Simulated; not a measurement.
**Single-point calculation, with input and output: YN**

- system: YN (Fm-3m, 2 atoms in the cell)
- method: DFT, PBE, plane waves, PAW, Ueff = 6 eV on Y d, no spin polarisation

The structure derives from a Materials Project entry.

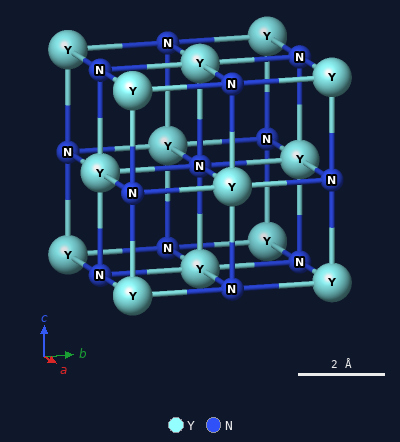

*The input geometry (ball-and-stick view of the cell 4 times as large as that of the calculation, set on its symmetry axes, seen slightly off an axis).*

Near neighbours in the crystal (not all of them lie inside the picture): Y has 6 N at 2.45 Å; N has 6 Y at 2.45 Å.

**Results in brief**

```csv
quantity,value
outcome,converged
space group (tolerance 0.01 Å),Fm-3m (225)
electrons treated,16
free energy,−4231.8917 eV
Fermi energy,12.627 eV
gap on the k-point mesh,1.64 eV
pressure,10.24 GPa
largest force (length of the vector),under 0.001 eV/Å
hardware,"8 threads of Intel Xeon @ 2.70GHz, 189 GiB of memory available, shared host"
wall time,1.2 s (CPU time 5 s)
peak memory,0.36 GiB
```

**Notes**

Settings chosen away from the usual ones: hamiltonian.hubbard set to {"sites": [{"species": "Y", "l": "d", "u_eff": 6.0}], "double_counting": "fll"}; scf.occupations.width removed; scf.occupations.method set to tetrahedron_uncorrected (from gaussian). The cell is under a pressure of 10.2 GPa at this level, so it is not at its equilibrium volume.

**The input**
```yaml
crystal:
  lattice:
    - [0.0, 2.4528921681, 2.4528921681]
    - [2.4528921681, 0.0, 2.4528921681]
    - [2.4528921681, 2.4528921681, 0.0]
  atoms:
    - { symbol: "Y", position: [0.0, 0.0, 0.0] }
    - { symbol: "N", position: [0.5, 0.5, 0.5] }
basis:
  ecutwfc: 420
kpoints:
  mp_grid: { grid: [12, 12, 12] }
hamiltonian:
  xc: pbe
  hubbard: { sites: [{ species: "Y", l: d, u_eff: 6.0 }], double_counting: fll }
scf:
  occupations: { method: tetrahedron_uncorrected }
output:
  forces: true
  eigenvalues: true
  stress: true
```

Launch command:
```bash
dft run input.yaml --threads 8 --pin off --max-ram 14336MiB --backend cpu --events-out ev --progress --plain --runs-dir out
```

**The program's output**
```
Y: projections on atomic orbitals take those of the free atom [Ar 3d10] 4s2 4p6 4d1 5s2, of charge +0.00 (hamiltonian.pseudopotentials.projection_atoms); the dataset's partial waves leave at most 3.7e-6 of an orbital's norm unspanned inside its sphere
N: projections on atomic orbitals take those of the free atom [He] 2s2 2p3, of charge +0.00 (hamiltonian.pseudopotentials.projection_atoms); the dataset's partial waves leave at most 9.3e-9 of an orbital's norm unspanned inside its sphere
Engine: dft, x86_64-unknown-linux-gnu
Pseudopotentials: kind: paw
Pseudopotential: Y, paw, valence charge 11, recommended cutoff 420 eV (normal), Y.paw
Pseudopotential: N, paw, valence charge 5, recommended cutoff 420 eV (normal), N.paw
Functional definition: PBE
  parameter kappa = 0.804
  parameter beta = 0.06672455060314922
  exchange = pbe_x(kappa = kappa, mu = beta*pi^2/3)
  correlation = pbe_c(beta = beta)
Crystal: 2 atoms, lattice volume = 29.517 Å³
Basis set: ecut = 420 eV, 561 PW (Γ), exchange–correlation on 48×48×48 points (8 copies of the dense FFT grid, shifted against one another)
Bands: 12, of which v1, the nominal top of the filled ones, is band 8 counted from 1 (7 counted from 0)
Symmetry: 48 space group operations
Space group: Fm-3m (ITA 225), of the structure as read, at distance tolerance 3.1e-5 Å
k-points: 72 of 1728
Non-local potential: Y, projectors of the file, l = 0: 3, l = 1: 2, l = 2: 2, l = 3: 1
Non-local potential: N, projectors of the file, l = 0: 2, l = 1: 2, l = 2: 1
PAW form: soft (Blöchl's): semilocal exchange-correlation on the pseudo side does not see the compensation charge
PAW one-centre angular grid: Y, 590 points (default); XC on 64 Gauss nodes
PAW one-centre angular grid: N, 110 points (default); XC on 64 Gauss nodes
Initial density: superposition of atomic densities (chi_scale 0.1, normalization cell, long waves kept (reshape's long-wave potential 0.00 eV rms))
Initial wavefunctions: pseudopotential atomic-orbital guess
Functional: x = pbe(κ = 0.804, μ = 0.2195149727645171), c = pbe(β = 0.06672455060314922)
SCF iter   1: F=—  HF=-4232.535230 eV  |F-HF|=—  |Δ(HF+E_count)|=         —  Δρ=9.01e-2  dr2=3.60e0  ethr=3.10e-3  ⟨swp⟩=5.7  Hψ=4538  notcnv=0
preconditioner: auto → none  [insulator: Δε(μ)=3.237 eV  Ē_g=18.751 eV  n_scr=8 (ndim 8)  ℏωp=25.6 eV  f_vac=0.000  ε∞_Penn≈2.9]
SCF iter   2: F=—  HF=-4232.289373 eV  |F-HF|=—  |Δ(HF+E_count)|=   2.46e-1  Δρ=9.19e-2  dr2=2.24e0  ethr=3.10e-3  ⟨swp⟩=2.9  Hψ=2184  notcnv=0
SCF iter   3: F=—  HF=-4231.838004 eV  |F-HF|=—  |Δ(HF+E_count)|=   4.51e-1  Δρ=2.07e-2  dr2=7.63e-2  ethr=3.10e-3  ⟨swp⟩=2.4  Hψ=1521  notcnv=0
SCF iter   4: F=—  HF=-4231.891864 eV  |F-HF|=—  |Δ(HF+E_count)|=   5.39e-2  Δρ=2.72e-3  dr2=2.16e-3  ethr=4.77e-4  ⟨swp⟩=2.9  Hψ=1832  notcnv=0
SCF iter   5: F=—  HF=-4231.891695 eV  |F-HF|=—  |Δ(HF+E_count)|=   1.69e-4  Δρ=1.51e-3  dr2=4.64e-4  ethr=1.35e-5  ⟨swp⟩=3.1  Hψ=1630  notcnv=0
SCF iter   6: F=—  HF=-4231.891716 eV  |F-HF|=—  |Δ(HF+E_count)|=   2.12e-5  Δρ=6.27e-4  dr2=6.74e-5  ethr=2.90e-6  ⟨swp⟩=3.2  Hψ=1760  notcnv=0
SCF iter   7: F=—  HF=-4231.891699 eV  |F-HF|=—  |Δ(HF+E_count)|=   1.70e-5  Δρ=1.61e-4  dr2=6.14e-6  ethr=4.21e-7  ⟨swp⟩=2.1  Hψ=1178  notcnv=0
SCF iter   8: F=-4231.891698 eV  HF=-4231.891698 eV  |F-HF|=5.23e-8  |Δ(HF+E_count)|=   9.75e-7  Δρ=1.47e-5  dr2=9.72e-8  ethr=6.25e-10  ⟨swp⟩=3.4  Hψ=3721  notcnv=0
SCF 1 converged in 8 iterations: F = -4231.891698 eV  dr2 = 9.72e-8
  greatest PAW one-centre occupation: 0.994 electrons in one spin orbital (limit 2), on the Y atom at site 0 (counted from 0), in its partial waves of l = 0
```

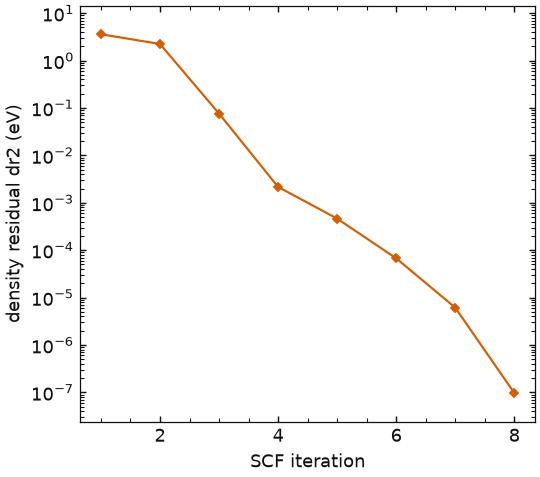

*Convergence of the self-consistent field: density residual dr2 against the SCF iteration.*

The residual falls at every step.

```
SCF converged after 8 iterations
Free energy (F): -4231.891698 eV
Harris-Foulkes:  -4231.891698 eV  (|F-HF|=5.23e-8)
Internal energy: -4231.891698 eV  (E = F + TS)
E sigma→0 (E₀):  -4231.891698 eV
Fermi energy:    12.627470 eV
--- Per-component energies (eV) ---
  E_band       = -47.623528
  E_kinetic    = 438.478670
  E_local      = -611.255447  (includes V_loc(G=0)·N_el)
  E_nonlocal   = 94.502798
  E_hartree    = 189.298628
  E_xc         = -236.190782
  E_vxc        = -279.040406  (∫ρ·V_xc dr)
  E_hubbard    = 3.858198  (on-site DFT+U / exact-exchange correction)
  E_vhub       = 3.027962  (the Hubbard potential's part of the band-sum identity)
  E_paw        = -2952.250114  (= ΣΔE_a)
  E_vpaw       = -71.934662  (= ΣTr[D̂ρ^β])
  E_aug_tail   = 0.000099  (compensation charges beyond the density's cutoff)
  E_ewald      = -1158.333747
  E_smearing   = -0.000000  (= −TS)
  E_closure    = 0.000000  (closes the sum)
  Σ components = -4231.891698   (vs F -4231.891698, Δ=0.00e0)
--- Forces (eV/Å), atoms counted from 1 ---
  atom   1  Y     -0.00000000     0.00000000    -0.00000000
  atom   2  N      0.00000000    -0.00000000    -0.00000000
  max |Σ_I F_I| component: 1.25e-29 eV/Å
--- Stress (GPa, compression-positive) ---
       10.244192       0.000000      -0.000000
        0.000000      10.244192       0.000000
       -0.000000      -0.000000      10.244192
  P = ⅓ Tr σ = 10.2442 GPa (102.442 kbar)
--- Band table (eV; the first three rows and the last of 72) ---
  k-point 0: bands = ["-29.4660", "-9.0866", "-9.0866", "-9.0866", "-0.3244", "12.6275", "12.6275", "12.6275", "16.1737", "17.1169", "17.1169", "17.1169"]
  k-point 1: bands = ["-29.4580", "-9.1605", "-9.0916", "-9.0916", "-0.2073", "12.1840", "12.4443", "12.4443", "16.5755", "17.1631", "17.2694", "17.2694"]
  k-point 2: bands = ["-29.4280", "-9.3574", "-9.1056", "-9.1056", "0.1143", "11.2908", "12.0132", "12.0132", "16.8462", "17.6993", "17.6993", "17.8833"]
  k-point 71: bands = ["-29.3153", "-9.5927", "-9.5927", "-9.4097", "1.0595", "10.6231", "11.2629", "11.2629", "17.6535", "17.6535", "20.0976", "21.4412"]
Occupation matrices written to [file]
```
